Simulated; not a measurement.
**Run report: CH11F2NO2Si2, geometry relaxation (part 1 of 3)**

System: CH11F2NO2Si2.
Method: RKS PBE0-D4/def2-TZVP.

The geometry is a transition state displaced along its imaginary mode. The reaction was set up to form Si1–N8, H7–O10 and O2–H9 and to break Si1–O2, H7–N8 and H9–O10 (atoms counted from 1 in the order of the input); sticks are drawn by distance alone. Figures and captions count atoms from 1; the log counts them from 0 in places.

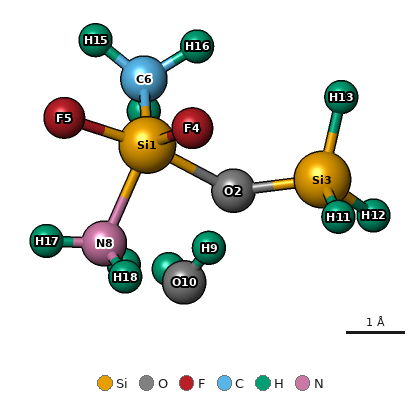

Fig. 1: The input geometry (ball-and-stick view, seen at a tilt; atoms are numbered from 1 in the order of the input).

Input:
```yaml
crystal:
  periodic: [false, false, false]
  atoms:
    - {symbol: Si, position_ang: [0.415837, 0.694838, 0.810981]}
    - {symbol: O, position_ang: [0.077545, -0.832095, -0.114552]}
    - {symbol: Si, position_ang: [0.831693, -2.280665, -0.065887]}
    - {symbol: F, position_ang: [1.132236, -0.215050, 1.936772]}
    - {symbol: F, position_ang: [0.472671, 2.041980, 1.804234]}
    - {symbol: C, position_ang: [1.279736, 1.459873, -0.633100]}
    - {symbol: H, position_ang: [-1.825904, 0.557754, 0.002496]}
    - {symbol: N, position_ang: [-1.479222, 0.831026, 0.853799]}
    - {symbol: H, position_ang: [-1.144740, -0.558788, -1.008171]}
    - {symbol: O, position_ang: [-1.905180, -0.292139, -1.250001]}
    - {symbol: H, position_ang: [0.488925, -3.042832, 1.167236]}
    - {symbol: H, position_ang: [0.400477, -3.100302, -1.241075]}
    - {symbol: H, position_ang: [2.304281, -2.095326, -0.136989]}
    - {symbol: H, position_ang: [0.628886, 1.465091, -1.509941]}
    - {symbol: H, position_ang: [1.643432, 2.467394, -0.442223]}
    - {symbol: H, position_ang: [2.123047, 0.807713, -0.879874]}
    - {symbol: H, position_ang: [-1.749016, 1.735509, 1.241369]}
    - {symbol: H, position_ang: [-1.798571, 0.129205, 1.530475]}
    - {symbol: H, position_ang: [-1.896032, 0.226915, -2.065447]}
basis:
  gaussian: {orbitals: def2-TZVP}
hamiltonian: {xc: pbe0, dispersion: d4}
relax: {f_tol: 0.005, max_steps: 200}
```

Machine: 4 CPU threads, shared host.

Launched with:
```bash
dft run in.yaml --threads 4 --pin off --events-out ev --progress --plain --max-ram 46080MiB --backend cuda --devices 0, --max-vram 37GiB
```

The program's output:
```
Functional definition: PBE0
  name "PBE0"
  cite "Adamo & Barone, J. Chem. Phys. 110, 6158 (1999) doi:10.1063/1.478522"
  cite "Perdew, Burke & Ernzerhof, Phys. Rev. Lett. 77, 3865 (1996) doi:10.1103/PhysRevLett.77.3865"
  parent pbe
  parameter a = 0.25
  parameter kappa = 0.804
  parameter beta = 0.06672455060314922
  exchange = (1 - a)*pbe_x(kappa = kappa, mu = beta*pi^2/3) + a*exact_x
  correlation = pbe_c(beta = beta)
1969 factors; their error is unknown
mean field evaluation 1: about -27964.4380 eV, gradient 1.0e2 eV
mean field evaluation 2: about -27951.0236 eV, gradient 1.3e2 eV
mean field evaluation 4: about -27981.2044 eV, gradient 6.2e0 eV
mean field evaluation 8: about -27981.2657 eV, gradient 4.2e-1 eV
mean field evaluation 16: about -27981.3506 eV, gradient 6.6e-3 eV
mean field -27981.35061810 eV, -1028.2956687745 hartree, gradient 2.8e-5 eV, S^2 0.000000; 0 other end points of the search recorded, 0 dependent functions left out
the calculation of the forces begins
reference -27981.35065634 eV, -1028.2956701798 hartree; 43, 43 occupied and 283, 283 virtual orbitals, 1969 factors
relax step   1: F+E_penalty+E_count = -27981.78032022 eV  Δ(F+E_penalty+E_count) = +0.000e0 eV  max|allowed force component| = 1.094e1 eV/Å  Δτ_max = 0.0000 Å  (32 SCF iters, accepted)
these checks for a lower state are left out or cut short: starts, cluster_reference, orbital_swaps, neighbouring_geometries, increment
1969 factors; their error is unknown
mean field -27982.54328319 eV, -1028.3394984080 hartree, gradient 9.2e-6 eV, S^2 0.000000; 0 other end points of the search recorded, 0 dependent functions left out
[... from here on the field's lines of each further geometry are left out, up to the last ...]
relax step   2: F+E_penalty+E_count = -27982.96318323 eV  Δ(F+E_penalty+E_count) = -1.183e0 eV  max|allowed force component| = 1.656e0 eV/Å  Δτ_max = 0.1934 Å  (32 SCF iters, accepted)
relax step   3: F+E_penalty+E_count = -27983.01502358 eV  Δ(F+E_penalty+E_count) = -5.184e-2 eV  max|allowed force component| = 5.370e-1 eV/Å  Δτ_max = 0.2000 Å  (30 SCF iters, accepted)
relax step   4: F+E_penalty+E_count = -27983.06951688 eV  Δ(F+E_penalty+E_count) = -5.449e-2 eV  max|allowed force component| = 7.644e-1 eV/Å  Δτ_max = 0.1820 Å  (32 SCF iters, accepted)
relax step   5: F+E_penalty+E_count = -27983.09378172 eV  Δ(F+E_penalty+E_count) = -2.426e-2 eV  max|allowed force component| = 4.292e-1 eV/Å  Δτ_max = 0.0789 Å  (32 SCF iters, accepted)
relax step   6: F+E_penalty+E_count = -27983.09211998 eV  Δ(F+E_penalty+E_count) = +1.662e-3 eV  max|allowed force component| = 6.533e-1 eV/Å  Δτ_max = 0.1177 Å  (31 SCF iters, rejected (line search))
relax step   7: F+E_penalty+E_count = -27983.10335600 eV  Δ(F+E_penalty+E_count) = -9.574e-3 eV  max|allowed force component| = 1.203e-1 eV/Å  Δτ_max = 0.0588 Å  (31 SCF iters, accepted)
relax step   8: F+E_penalty+E_count = -27983.10942301 eV  Δ(F+E_penalty+E_count) = -6.067e-3 eV  max|allowed force component| = 4.685e-2 eV/Å  Δτ_max = 0.1000 Å  (31 SCF iters, accepted)
relax step   9: F+E_penalty+E_count = -27983.11211528 eV  Δ(F+E_penalty+E_count) = -2.692e-3 eV  max|allowed force component| = 1.141e-1 eV/Å  Δτ_max = 0.0882 Å  (31 SCF iters, accepted)
relax step  10: F+E_penalty+E_count = -27983.11460451 eV  Δ(F+E_penalty+E_count) = -2.489e-3 eV  max|allowed force component| = 1.896e-1 eV/Å  Δτ_max = 0.0630 Å  (31 SCF iters, accepted)
relax step  11: F+E_penalty+E_count = -27983.11232890 eV  Δ(F+E_penalty+E_count) = +2.276e-3 eV  max|allowed force component| = 5.112e-1 eV/Å  Δτ_max = 0.1952 Å  (30 SCF iters, rejected (line search))
relax step  12: F+E_penalty+E_count = -27983.12249782 eV  Δ(F+E_penalty+E_count) = -7.893e-3 eV  max|allowed force component| = 2.400e-1 eV/Å  Δτ_max = 0.0957 Å  (31 SCF iters, accepted)
relax step  13: F+E_penalty+E_count = -27983.13558554 eV  Δ(F+E_penalty+E_count) = -1.309e-2 eV  max|allowed force component| = 2.304e-1 eV/Å  Δτ_max = 0.0950 Å  (31 SCF iters, accepted)
relax step  14: F+E_penalty+E_count = -27983.16396839 eV  Δ(F+E_penalty+E_count) = -2.838e-2 eV  max|allowed force component| = 4.155e-1 eV/Å  Δτ_max = 0.1490 Å  (32 SCF iters, accepted)
relax step  15: F+E_penalty+E_count = -27983.20833601 eV  Δ(F+E_penalty+E_count) = -4.437e-2 eV  max|allowed force component| = 8.274e-1 eV/Å  Δτ_max = 0.1947 Å  (30 SCF iters, accepted)
relax step  16: F+E_penalty+E_count = -27983.25654523 eV  Δ(F+E_penalty+E_count) = -4.821e-2 eV  max|allowed force component| = 1.078e0 eV/Å  Δτ_max = 0.1928 Å  (30 SCF iters, accepted)
relax step  17: F+E_penalty+E_count = -27983.39189057 eV  Δ(F+E_penalty+E_count) = -1.353e-1 eV  max|allowed force component| = 4.512e-1 eV/Å  Δτ_max = 0.2000 Å  (29 SCF iters, accepted)
relax step  18: F+E_penalty+E_count = -27983.43324219 eV  Δ(F+E_penalty+E_count) = -4.135e-2 eV  max|allowed force component| = 8.220e-1 eV/Å  Δτ_max = 0.1908 Å  (29 SCF iters, accepted)
relax step  19: F+E_penalty+E_count = -27983.43845906 eV  Δ(F+E_penalty+E_count) = -5.217e-3 eV  max|allowed force component| = 8.106e-1 eV/Å  Δτ_max = 0.1996 Å  (30 SCF iters, accepted)
relax step  20: F+E_penalty+E_count = -27983.47965237 eV  Δ(F+E_penalty+E_count) = -4.119e-2 eV  max|allowed force component| = 2.145e-1 eV/Å  Δτ_max = 0.0857 Å  (31 SCF iters, accepted)
relax step  21: F+E_penalty+E_count = -27983.48802317 eV  Δ(F+E_penalty+E_count) = -8.371e-3 eV  max|allowed force component| = 9.679e-2 eV/Å  Δτ_max = 0.1156 Å  (31 SCF iters, accepted)
relax step  22: F+E_penalty+E_count = -27983.48947605 eV  Δ(F+E_penalty+E_count) = -1.453e-3 eV  max|allowed force component| = 4.052e-2 eV/Å  Δτ_max = 0.0240 Å  (31 SCF iters, accepted)
relax step  23: F+E_penalty+E_count = -27983.48994101 eV  Δ(F+E_penalty+E_count) = -4.650e-4 eV  max|allowed force component| = 3.038e-2 eV/Å  Δτ_max = 0.0208 Å  (31 SCF iters, accepted)
relax step  24: F+E_penalty+E_count = -27983.49020119 eV  Δ(F+E_penalty+E_count) = -2.602e-4 eV  max|allowed force component| = 1.160e-2 eV/Å  Δτ_max = 0.0134 Å  (32 SCF iters, accepted)
relax step  25: F+E_penalty+E_count = -27983.49045467 eV  Δ(F+E_penalty+E_count) = -2.535e-4 eV  max|allowed force component| = 1.607e-2 eV/Å  Δτ_max = 0.0222 Å  (31 SCF iters, accepted)
relax step  26: F+E_penalty+E_count = -27983.49076554 eV  Δ(F+E_penalty+E_count) = -3.109e-4 eV  max|allowed force component| = 2.606e-2 eV/Å  Δτ_max = 0.0380 Å  (31 SCF iters, accepted)
relax step  27: F+E_penalty+E_count = -27983.49106816 eV  Δ(F+E_penalty+E_count) = -3.026e-4 eV  max|allowed force component| = 5.472e-2 eV/Å  Δτ_max = 0.0471 Å  (30 SCF iters, accepted)
relax step  28: F+E_penalty+E_count = -27983.49143859 eV  Δ(F+E_penalty+E_count) = -3.704e-4 eV  max|allowed force component| = 5.586e-2 eV/Å  Δτ_max = 0.0219 Å  (32 SCF iters, accepted)
relax step  29: F+E_penalty+E_count = -27983.49199474 eV  Δ(F+E_penalty+E_count) = -5.561e-4 eV  max|allowed force component| = 1.288e-1 eV/Å  Δτ_max = 0.0950 Å  (30 SCF iters, accepted)
relax step  30: F+E_penalty+E_count = -27983.49272088 eV  Δ(F+E_penalty+E_count) = -7.261e-4 eV  max|allowed force component| = 8.852e-2 eV/Å  Δτ_max = 0.0202 Å  (32 SCF iters, accepted)
relax step  31: F+E_penalty+E_count = -27983.49360722 eV  Δ(F+E_penalty+E_count) = -8.863e-4 eV  max|allowed force component| = 4.029e-2 eV/Å  Δτ_max = 0.0386 Å  (32 SCF iters, accepted)
relax step  32: F+E_penalty+E_count = -27983.49459806 eV  Δ(F+E_penalty+E_count) = -9.908e-4 eV  max|allowed force component| = 7.634e-2 eV/Å  Δτ_max = 0.0809 Å  (30 SCF iters, accepted)
relax step  33: F+E_penalty+E_count = -27983.49515998 eV  Δ(F+E_penalty+E_count) = -5.619e-4 eV  max|allowed force component| = 1.085e-1 eV/Å  Δτ_max = 0.0545 Å  (30 SCF iters, accepted)
relax step  34: F+E_penalty+E_count = -27983.49598953 eV  Δ(F+E_penalty+E_count) = -8.295e-4 eV  max|allowed force component| = 7.872e-2 eV/Å  Δτ_max = 0.0254 Å  (31 SCF iters, accepted)
relax step  35: F+E_penalty+E_count = -27983.49712966 eV  Δ(F+E_penalty+E_count) = -1.140e-3 eV  max|allowed force component| = 4.088e-2 eV/Å  Δτ_max = 0.0623 Å  (31 SCF iters, accepted)
relax step  36: F+E_penalty+E_count = -27983.49722530 eV  Δ(F+E_penalty+E_count) = -9.565e-5 eV  max|allowed force component| = 1.410e-1 eV/Å  Δτ_max = 0.0970 Å  (30 SCF iters, accepted)
relax step  37: F+E_penalty+E_count = -27983.49812510 eV  Δ(F+E_penalty+E_count) = -8.998e-4 eV  max|allowed force component| = 5.486e-2 eV/Å  Δτ_max = 0.0167 Å  (33 SCF iters, accepted)
relax step  38: F+E_penalty+E_count = -27983.49851620 eV  Δ(F+E_penalty+E_count) = -3.911e-4 eV  max|allowed force component| = 1.423e-2 eV/Å  Δτ_max = 0.0243 Å  (31 SCF iters, accepted)
relax step  39: F+E_penalty+E_count = -27983.49868173 eV  Δ(F+E_penalty+E_count) = -1.655e-4 eV  max|allowed force component| = 1.623e-2 eV/Å  Δτ_max = 0.0351 Å  (31 SCF iters, accepted)
relax step  40: F+E_penalty+E_count = -27983.49874093 eV  Δ(F+E_penalty+E_count) = -5.920e-5 eV  max|allowed force component| = 2.138e-2 eV/Å  Δτ_max = 0.0288 Å  (32 SCF iters, accepted)
relax step  41: F+E_penalty+E_count = -27983.49877034 eV  Δ(F+E_penalty+E_count) = -2.941e-5 eV  max|allowed force component| = 9.668e-3 eV/Å  Δτ_max = 0.0053 Å  (32 SCF iters, accepted)
relax step  42: F+E_penalty+E_count = -27983.49878392 eV  Δ(F+E_penalty+E_count) = -1.358e-5 eV  max|allowed force component| = 5.425e-3 eV/Å  Δτ_max = 0.0024 Å  (34 SCF iters, accepted)
relax step  43: F+E_penalty+E_count = -27983.49878070 eV  Δ(F+E_penalty+E_count) = +3.217e-6 eV  max|allowed force component| = 6.988e-3 eV/Å  Δτ_max = 0.0025 Å  (32 SCF iters, rejected (line search))
the calculation of the forces begins
reference -27983.09380222 eV, -1028.3597296092 hartree; 43, 43 occupied and 283, 283 virtual orbitals, 1969 factors
relax step  44: F+E_penalty+E_count = -27983.49878725 eV  Δ(F+E_penalty+E_count) = -3.332e-6 eV  max|allowed force component| = 1.849e-3 eV/Å  Δτ_max = 0.0012 Å  (34 SCF iters, accepted)
```

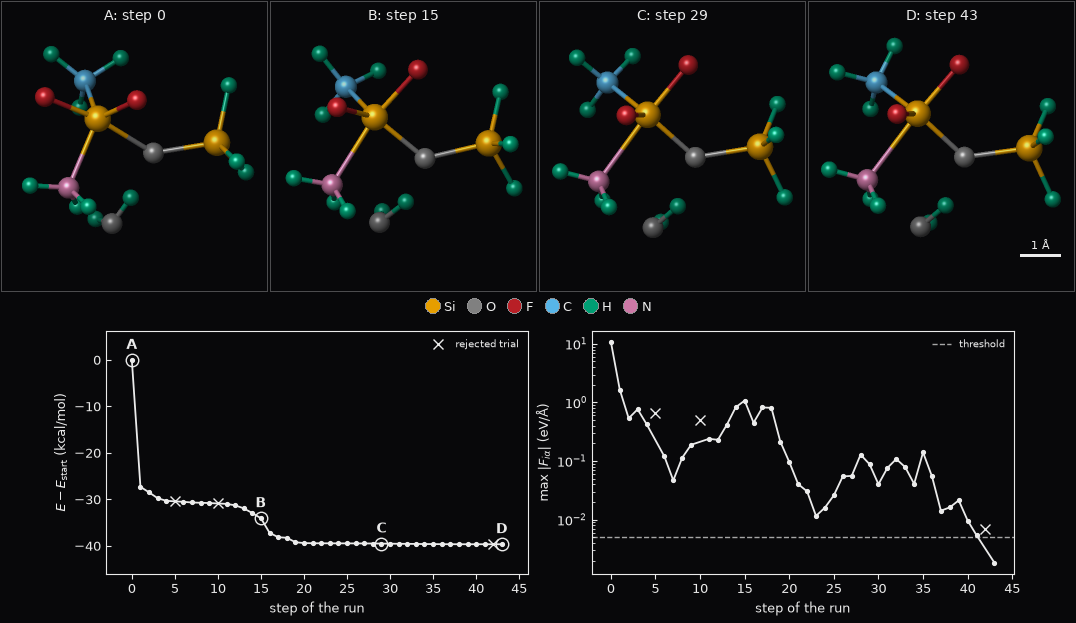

Fig. 2: Frames of the relaxation (ball-and-stick view, seen on its broad side) above the curves, on which the letters mark them (the first geometry is step 0 here and step 1 in the log).

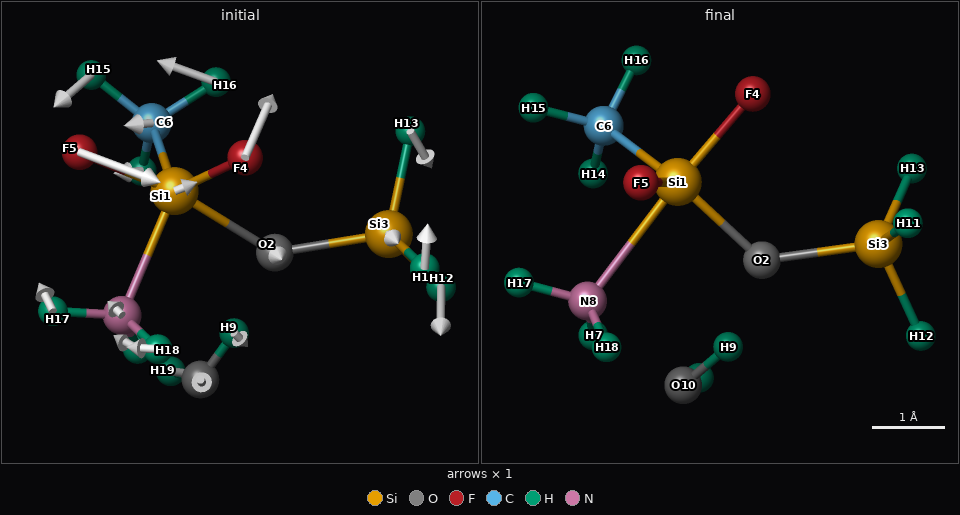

Fig. 3: Before (left) and after (right) the relaxation, at one scale (ball-and-stick view, seen on its broad side). The white arrows give the displacements, at true length. The atom that moves furthest after the best rigid fit is F5 (1.41 Å). Largest moves by element: F 1.41 Å, H 1.15 Å, O 0.48 Å, C 0.46 Å, N 0.35 Å, Si 0.35 Å. Distances before and after: Si1–N8 1.900 → 2.105 Å, Si1–O2 1.817 → 1.671 Å, H9–O10 0.841 → 0.971 Å, H7–N8 0.959 → 1.022 Å. Among the angles that change: F4–Si1–N8 117.8° → 173.8°, O2–Si1–F5 169.8° → 117.6°, C6–Si1–N8 117.0° → 87.7°. The energy falls by 39.6 kcal/mol in 43 geometry steps. The largest force component goes from 11 to 0.0018 eV/Å. The line search rejected the trial steps at points 5, 10, 42 (counted from 0) and went back. (Atoms are counted from 1 in the order of the input.)

```
1969 factors; their error is unknown
mean field -27983.09376240 eV, -1028.3597281461 hartree, gradient 8.7e-5 eV, S^2 0.000000; 1 other end points of the search recorded, 0 dependent functions left out
the calculation of the forces begins
reference -27983.09380222 eV, -1028.3597296092 hartree; 43, 43 occupied and 283, 283 virtual orbitals, 1969 factors
Total energy: -27983.49882707 eV, -1028.3746139979 hartree
Atom 0 at     0.638830     0.432646     0.802766 Å, force    -0.001003     0.001849     0.000030 eV/Å
Atom 1 at     0.003528    -0.994150     0.207434 Å, force    -0.000069    -0.000766     0.000141 eV/Å
Atom 2 at     0.749662    -2.475564     0.200571 Å, force     0.000246     0.000695    -0.000494 eV/Å
Atom 3 at     2.144907    -0.187726     1.041910 Å, force     0.000675    -0.000466     0.000110 eV/Å
Atom 4 at     0.401380     0.761639     2.364735 Å, force     0.000117    -0.000370     0.000190 eV/Å
Atom 5 at     1.094142     1.802949    -0.373423 Å, force     0.000399    -0.001296     0.000336 eV/Å
Atom 6 at    -1.749836     0.959444    -0.254842 Å, force     0.000139    -0.000321    -0.000041 eV/Å
Atom 7 at    -1.353050     1.100127     0.676227 Å, force    -0.000205    -0.000078     0.000316 eV/Å
Atom 8 at    -1.251400    -0.795567    -1.242219 Å, force    -0.000396     0.000576    -0.000034 eV/Å
Atom 9 at    -1.949639    -0.323602    -1.723694 Å, force     0.000250    -0.000102    -0.000224 eV/Å
Atom 10 at     1.108578    -2.912014     1.569796 Å, force    -0.000092    -0.000173    -0.000130 eV/Å
Atom 11 at    -0.261548    -3.409858    -0.362941 Å, force    -0.000309    -0.000152     0.000380 eV/Å
Atom 12 at     1.941861    -2.484120    -0.681009 Å, force     0.000178     0.000196     0.000088 eV/Å
Atom 13 at     0.443309     1.812843    -1.251134 Å, force    -0.000588    -0.000348    -0.000560 eV/Å
Atom 14 at     0.996034     2.775511     0.118277 Å, force    -0.000179     0.000776     0.000102 eV/Å
Atom 15 at     2.127371     1.701324    -0.704993 Å, force     0.000543     0.000027    -0.000224 eV/Å
Atom 16 at    -1.431507     2.076870     0.934594 Å, force     0.000123    -0.000030     0.000037 eV/Å
Atom 17 at    -1.909894     0.565391     1.334126 Å, force    -0.000007    -0.000059    -0.000062 eV/Å
Atom 18 at    -1.742626    -0.406041    -2.656080 Å, force     0.000179     0.000042     0.000038 eV/Å
Dipole moment:    -0.630178     0.347247    -0.475500 e Å
```

Trajectory as extended XYZ (Å, eV, eV/Å), 26 of the 44 frames kept, from step=1 to step=44:
```
19
Properties=species:S:1:pos:R:3:forces:R:3 step=1 energy=-27981.78032
Si    0.4158    0.6948    0.8110    0.2553  -0.3944   0.0260
O     0.0775   -0.8321   -0.1146    0.7358   0.2336   0.7690
Si    0.8317   -2.2807   -0.0659    0.0792  -0.0614   0.1013
F     1.1322   -0.2150    1.9368    0.0717   0.1080   0.1812
F     0.4727    2.0420    1.8042   -0.3297  -0.3200  -0.2193
C     1.2797    1.4599   -0.6331    0.1529  -0.0051  -0.0661
H    -1.8259    0.5578    0.0025   -1.8677  -0.5054  -3.2825
N    -1.4792    0.8310    0.8538    1.9345   1.2823   5.4520
H    -1.1447   -0.5588   -1.0082    9.5315  -3.5095   2.1964
O    -1.9052   -0.2921   -1.2500  -10.9447   3.5105  -4.7514
H     0.4889   -3.0428    1.1672    0.0243   0.0025  -0.0364
H     0.4005   -3.1003   -1.2411   -0.0110   0.1448   0.0670
H     2.3043   -2.0953   -0.1370    0.0562  -0.0679  -0.0039
H     0.6289    1.4651   -1.5099    0.0099   0.0224  -0.0495
H     1.6434    2.4674   -0.4422   -0.0035   0.0207   0.0024
H     2.1230    0.8077   -0.8799    0.0196   0.0681  -0.0780
H    -1.7490    1.7355    1.2414   -0.0385  -0.1432  -0.4422
H    -1.7986    0.1292    1.5305    0.1045   0.1678  -0.1992
H    -1.8960    0.2269   -2.0654    0.2198  -0.5538   0.3333
```

The PBE0-D4/def2-TZVP run behind this (19 atoms in its input) took 1.7 min (wall time) on one NVIDIA H100 GPU, with 4 threads of AMD EPYC 7R13. The machine and GPU were shared with other jobs. The program was a development build.
